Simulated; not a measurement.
**Ti2Co: tests of the settings**

This session on Ti2Co sets out to make a base run at the listed cell, then test the functional.

Method: DFT r2SCAN, scalar-relativistic, plane waves, PAW for the base; runs at other levels say so in their headings and inputs.

## 1. Starting point

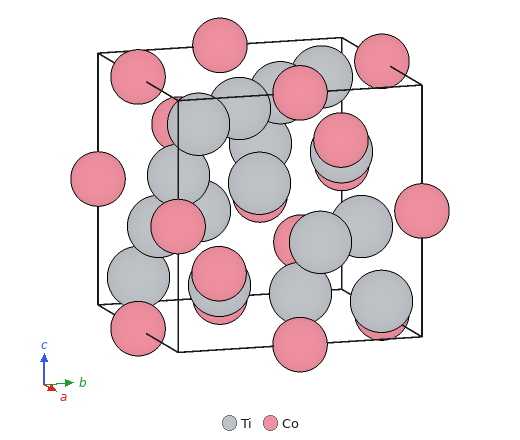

The starting structure, seen slightly off an axis (titanium light grey, cobalt pink). The cell drawn here is the conventional one.

Structure file:

```cif
data_structure
_symmetry_space_group_name_H-M 'Fd-3m:1'
_symmetry_Int_Tables_number 227
_cell_length_a 6.7300
_cell_length_b 6.7300
_cell_length_c 6.7300
_cell_angle_alpha 90.000
_cell_angle_beta 90.000
_cell_angle_gamma 90.000
_cell_volume 304.82
loop_
_atom_site_label
_atom_site_type_symbol
_atom_site_symmetry_multiplicity
_atom_site_Wyckoff_symbol
_atom_site_fract_x
_atom_site_fract_y
_atom_site_fract_z
_atom_site_occupancy
Ti1 Ti 16 d 0.12500 0.62500 0.12500 1
Co1 Co 8 a 0.50000 0.00000 0.50000 1
```

Source of the structure: the Crystallography Open Database. It is taken as it stands there.

## 2. Quick check of gap, pressure and forces

input.yaml reads:

```yaml
crystal:
  lattice:
    - [0.0, 3.365, 3.365]
    - [3.365, 0.0, 3.365]
    - [3.365, 3.365, 0.0]
  atoms:
    - { symbol: Ti, position: [0.125, 0.125, 0.125] }
    - { symbol: Ti, position: [0.625, 0.125, 0.125] }
    - { symbol: Ti, position: [0.125, 0.125, 0.625] }
    - { symbol: Ti, position: [0.125, 0.625, 0.125] }
    - { symbol: Co, position: [0.5, 0.5, 0.5], spin: 3.0 }
    - { symbol: Co, position: [0.75, 0.75, 0.75], spin: 3.0 }
basis:
  ecutwfc: 500
kpoints:
  mp_grid: { grid: [6, 6, 6] }
hamiltonian:
  xc: r2scan
scf:
  occupations: { method: gaussian, width: 0.1 }
output:
  forces: true
  stress: true
  eigenvalues: true
  populations: true
magnetization:
  spin_polarized: true
```

The run is started by

```bash
$ dft run input.yaml --threads 1 --pin off --max-ram 2560MiB --backend cpu --events-out ev --progress --plain --runs-dir out
```

Log, cut to the lines that bear on the results:

```text
[...]
at 1 of the mixer's solves, the last at iteration 14, it left a direction of its history that read negative out of its fit and stepped the other way along it
this state was not tested for a lower state beside it, because the mixer in use, unlike msr1, does not test its closes by its own steps (another_mixer; see scf.mixing.algorithm and scf.lower_state_search)
SCF converged after 32 iterations
Magnetization: 3.6329 μB (42.8165 up, 39.1835 down)
Absolute magnetization: 4.6206 μB (∫|ρ↑−ρ↓|, with the PAW one-centre terms)
Spin contamination: 0.3747 ħ² per cell (⟨S²⟩ above its minimum at these occupations)
Per-site moments (μB) at R_I (Å): [(0.24700193803975595, 0.981508406460752), (0.24700193803975595, 0.981508406460752), (0.24700193803975584, 0.981508406460752), (0.24700193803975637, 0.981508406460752), (1.4100702621227557, 1.1509206245156731), (1.4100702621227554, 1.1509206245156731)]
Free energy (F): -20276.682662 eV
[...]
E sigma→0 (E₀):  -20276.670306 eV
Entropy (-TS):   -0.024710 eV (-4.118 meV/atom)
Fermi energy:    17.453944 eV
[...]
--- Forces (eV/Å), atoms counted from 1 ---
  atom   1  Ti     0.00000000    -0.00000000    -0.00000000
  atom   2  Ti     0.00000000    -0.00000000    -0.00000000
  atom   3  Ti     0.00000000    -0.00000000    -0.00000000
  atom   4  Ti     0.00000000    -0.00000000     0.00000000
  atom   5  Co    -0.00000000    -0.00000000    -0.00000000
  atom   6  Co    -0.00000000     0.00000000     0.00000000
[...]
--- Stress (GPa, compression-positive) ---
       24.608140      -0.000000       0.000000
       -0.000000      24.608140       0.000000
       -0.000000       0.000000      24.608140
  P = ⅓ Tr σ = 24.6081 GPa (246.081 kbar)
--- Band table (eV; the first three rows and the last of 32) ---
[...]
--- Löwdin populations: 6 sites ---
  site symbol       q [e]    m [muB]
     0     Ti     11.9763     0.2461
     1     Ti     11.9763     0.2461
     2     Ti     11.9763     0.2461
     3     Ti     11.9763     0.2461
     4     Co     16.6223     1.4090
     5     Co     16.6223     1.4090
  spilling = 0.010367 (of n_electrons = 82.000000)
```

Run time: 52 s. Hardware: 1 thread of Intel Xeon at 2.70GHz, shared host; peak memory 0.71 GiB.

Site by site:

| atom | moment in the atom's sphere (μB) | Löwdin electrons |
| --- | --- | --- |
| Ti1 | 0.25 | 11.98 |
| Ti2 | 0.25 | 11.98 |
| Ti3 | 0.25 | 11.98 |
| Ti4 | 0.25 | 11.98 |
| Co5 | 1.41 | 16.62 |
| Co6 | 1.41 | 16.62 |

The Löwdin counts miss 0.85 of the 82 electrons, which the atomic orbitals do not span, so they are no charges.

The probe gives pressure 24.6 GPa, largest force 0.00 eV/Å, gap on this mesh none (metal). The gap decides the next run's mesh: 10×10×10 points.

## 3. The base run

input.yaml reads:

```yaml
crystal:
  lattice:
    - [0.0, 3.365, 3.365]
    - [3.365, 0.0, 3.365]
    - [3.365, 3.365, 0.0]
  atoms:
    - { symbol: Ti, position: [0.125, 0.125, 0.125], spin: 0.27 }
    - { symbol: Ti, position: [0.625, 0.125, 0.125], spin: 0.27 }
    - { symbol: Ti, position: [0.125, 0.125, 0.625], spin: 0.27 }
    - { symbol: Ti, position: [0.125, 0.625, 0.125], spin: 0.27 }
    - { symbol: Co, position: [0.5, 0.5, 0.5], spin: 1.55 }
    - { symbol: Co, position: [0.75, 0.75, 0.75], spin: 1.55 }
basis:
  ecutwfc: 500
kpoints:
  mp_grid: { grid: [10, 10, 10] }
hamiltonian:
  xc: r2scan
scf:
  occupations: { method: gaussian, width: 0.1 }
output:
  forces: true
  stress: true
  eigenvalues: true
  populations: true
magnetization:
  spin_polarized: true
```

The run is started by

```bash
$ dft run input.yaml --threads 1 --pin off --max-ram 2560MiB --backend cpu --events-out ev --progress --plain --runs-dir out
```

Log, cut to the lines that bear on the results:

```text
Warning: RAYON_NUM_THREADS=1 ignored (pool sized by the plan → 1); use --threads N
[...]
Pseudopotentials: kind: paw
Pseudopotential: Ti, paw, valence charge 12, recommended cutoff 500 eV (meta_gga), Ti.paw
Pseudopotential: Co, paw, valence charge 17, recommended cutoff 500 eV (meta_gga), Co.paw
Functional definition: r2SCAN
[...]
Crystal: 6 atoms, lattice volume = 76.205 Å³
Basis set: ecut = 500 eV, 1917 PW (Γ), exchange–correlation on 144×144×144 points (64 copies of the dense FFT grid, shifted against one another)
Bands: 52, of which v1, the nominal top of the filled ones, is band 41 counted from 1 (40 counted from 0)
Symmetry: 48 space group operations
Space group: Fd-3m (ITA 227), of the structure as read, at distance tolerance 4.2e-5 Å
Magnetic group: BNS 227.128 (UNI 1630), of the structure as read, at distance tolerance 4.2e-5 Å
k-points: 47 of 1000
[...]
Starting moments: Σ|m| = 4.18 μB on 6 of 6 sites
[...]
Entropy (-TS):   -0.031236 eV (-5.206 meV/atom)
Fermi energy:    17.442110 eV
[...]
--- Forces (eV/Å), atoms counted from 1 ---
  atom   1  Ti     0.00000000     0.00000000    -0.00000000
  atom   2  Ti     0.00000000    -0.00000000    -0.00000000
  atom   3  Ti     0.00000000    -0.00000000     0.00000000
  atom   4  Ti     0.00000000    -0.00000000     0.00000000
  atom   5  Co    -0.00000000    -0.00000000     0.00000000
  atom   6  Co    -0.00000000     0.00000000    -0.00000000
[...]
--- Stress (GPa, compression-positive) ---
       23.963613       0.000000       0.000000
        0.000000      23.963613      -0.000000
        0.000000       0.000000      23.963613
  P = ⅓ Tr σ = 23.9636 GPa (239.636 kbar)
--- Band table (eV; the first three rows and the last of 94) ---
[...]
--- Löwdin populations: 6 sites ---
  site symbol       q [e]    m [muB]
     0     Ti     11.9801     0.1489
     1     Ti     11.9801     0.1489
     2     Ti     11.9801     0.1489
     3     Ti     11.9801     0.1489
     4     Co     16.6166     1.4390
     5     Co     16.6166     1.4390
  spilling = 0.010319 (of n_electrons = 82.000000)
```

Run time: 92 s. Hardware: 1 thread of Intel Xeon at 2.70GHz, shared host; peak memory 0.87 GiB.

Per atom:

```
atom  moment in the atom's sphere (μB)  Löwdin electrons
 Ti1                              0.17             11.98
 Ti2                              0.17             11.98
 Ti3                              0.17             11.98
 Ti4                              0.17             11.98
 Co5                              1.44             16.62
 Co6                              1.44             16.62
```

The Löwdin counts miss 0.85 of the 82 electrons, which the atomic orbitals do not span, so they are no charges.

Read-out: -3379.4455 eV/atom at zero smearing, pressure 23.96 GPa and no gap on the mesh. Site moments in spheres: Ti +0.17 (×4), Co +1.44 (×2) μB; cell moment 3.30 μB. The log warns that the state wasn't tested for a lower one.

## 4. Functional: LDA

input.yaml reads:

```yaml
crystal:
  lattice:
    - [0.0, 3.365, 3.365]
    - [3.365, 0.0, 3.365]
    - [3.365, 3.365, 0.0]
  atoms:
    - { symbol: Ti, position: [0.125, 0.125, 0.125], spin: 0.19 }
    - { symbol: Ti, position: [0.625, 0.125, 0.125], spin: 0.19 }
    - { symbol: Ti, position: [0.125, 0.125, 0.625], spin: 0.19 }
    - { symbol: Ti, position: [0.125, 0.625, 0.125], spin: 0.19 }
    - { symbol: Co, position: [0.5, 0.5, 0.5], spin: 1.58 }
    - { symbol: Co, position: [0.75, 0.75, 0.75], spin: 1.58 }
basis:
  ecutwfc: 420
kpoints:
  mp_grid: { grid: [10, 10, 10] }
hamiltonian:
  xc: lda
scf:
  occupations: { method: gaussian, width: 0.1 }
output:
  forces: true
  stress: true
  eigenvalues: true
  populations: true
  write_density: true
  write_potential: true
  elf: true
  volumetric_format: npy
magnetization:
  spin_polarized: true
```

The run is started by

```bash
$ dft run input.yaml --threads 1 --pin off --max-ram 2560MiB --backend cpu --events-out ev --progress --plain --runs-dir out
```

Log, cut to the lines that bear on the results:

```text
Warning: RAYON_NUM_THREADS=1 ignored (pool sized by the plan → 1); use --threads N
[...]
Pseudopotentials: kind: paw
Pseudopotential: Ti, paw, valence charge 12, recommended cutoff 420 eV (normal), Ti.paw
Pseudopotential: Co, paw, valence charge 17, recommended cutoff 420 eV (normal), Co.paw
Functional definition: SPW92
[...]
Crystal: 6 atoms, lattice volume = 76.205 Å³
Basis set: ecut = 420 eV, 1459 PW (Γ)
Bands: 52, of which v1, the nominal top of the filled ones, is band 41 counted from 1 (40 counted from 0)
Symmetry: 48 space group operations
Space group: Fd-3m (ITA 227), of the structure as read, at distance tolerance 4.2e-5 Å
Magnetic group: BNS 227.128 (UNI 1630), of the structure as read, at distance tolerance 4.2e-5 Å
k-points: 47 of 1000
[...]
Starting moments: Σ|m| = 3.92 μB on 6 of 6 sites
[...]
Entropy (-TS):   -0.048621 eV (-8.104 meV/atom)
Fermi energy:    16.817747 eV
[...]
--- Forces (eV/Å), atoms counted from 1 ---
  atom   1  Ti     0.00000000    -0.00000000     0.00000000
  atom   2  Ti     0.00000000    -0.00000000     0.00000000
  atom   3  Ti     0.00000000     0.00000000     0.00000000
  atom   4  Ti     0.00000000    -0.00000000    -0.00000000
  atom   5  Co     0.00000000     0.00000000    -0.00000000
  atom   6  Co     0.00000000    -0.00000000    -0.00000000
[...]
--- Stress (GPa, compression-positive) ---
        9.220711       0.000000       0.000000
        0.000000       9.220711      -0.000000
        0.000000       0.000000       9.220711
  P = ⅓ Tr σ = 9.2207 GPa (92.207 kbar)
--- Band table (eV; the first three rows and the last of 94) ---
[...]
--- Löwdin populations: 6 sites ---
  site symbol       q [e]    m [muB]
     0     Ti     11.9683     0.0193
     1     Ti     11.9683     0.0193
     2     Ti     11.9683     0.0193
     3     Ti     11.9683     0.0193
     4     Co     16.6971     0.3045
     5     Co     16.6971     0.3045
  spilling = 0.008933 (of n_electrons = 82.000000)
```

Wall time 42 s (1 thread of Intel Xeon at 2.70GHz, shared host); peak memory 0.6 GiB.

Site by site:

```
atom  moment in the atom's sphere (μB)  Löwdin electrons
 Ti1                              0.02             11.97
 Ti2                              0.02             11.97
 Ti3                              0.02             11.97
 Ti4                              0.02             11.97
 Co5                              0.30             16.70
 Co6                              0.30             16.70
```

The Löwdin counts miss 0.73 of the 82 electrons, which the atomic orbitals do not span, so they are no charges.

The maps below are laid out on this run's own conventional cell (a, b, c = 6.730, 6.730, 6.730 Å).

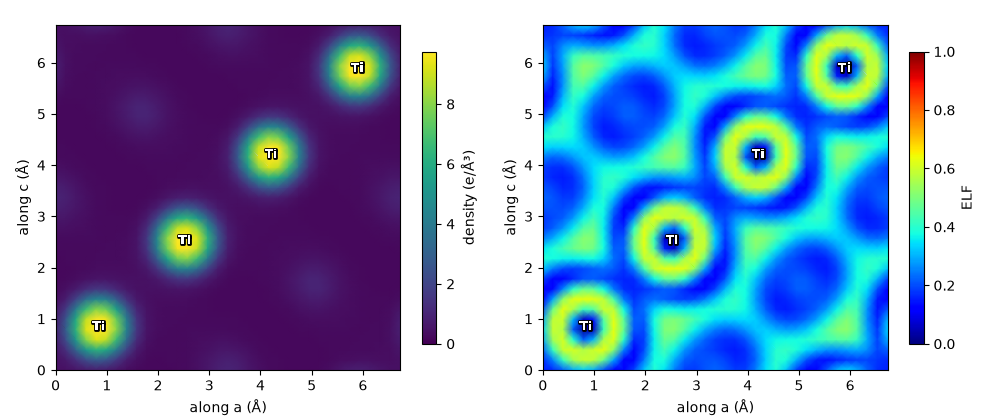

Density (left) and ELF (right) in a lattice plane of the grid's cell (edges 6.73 and 6.73 Å, at 0.125 of the third edge), which holds Ti. Only atoms in the plane are labelled. Both are smooth fields of the valence electrons: close to the nuclei they are not physical.

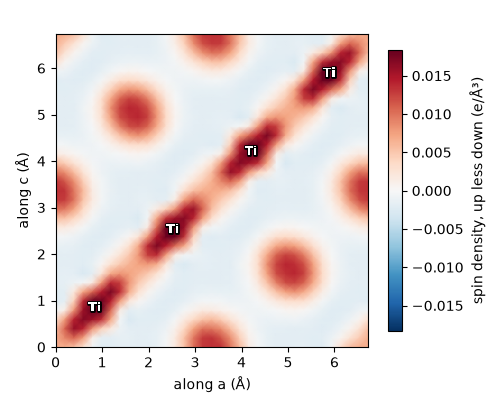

Spin density in a lattice plane of the grid's cell (edges 6.73 and 6.73 Å, at 0.125 of the third edge), which holds Ti.

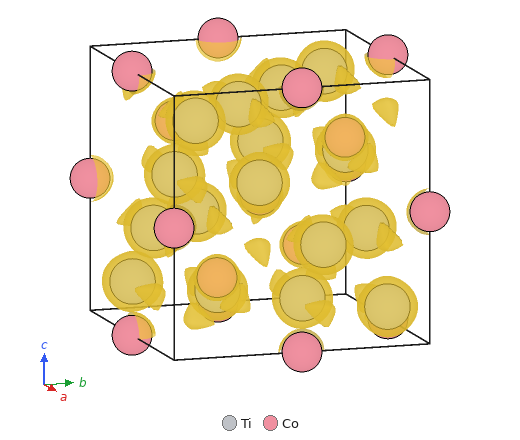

Surface of ELF = 0.45, drawn in one cell.

Maxima of ELF outside the ion cores: 0.53 between the atoms, 1.5 Å from Co; 0.51 beside Co, off the lines to its neighbours, 1.4 Å from Co.

This run gives -3320.7133 eV/atom at zero smearing, pressure 9.22 GPa and no gap on the mesh. Site moments in spheres: Co +0.30 (×2) μB; cell moment 0.67 μB.

(Continued in part 2 of 2.)
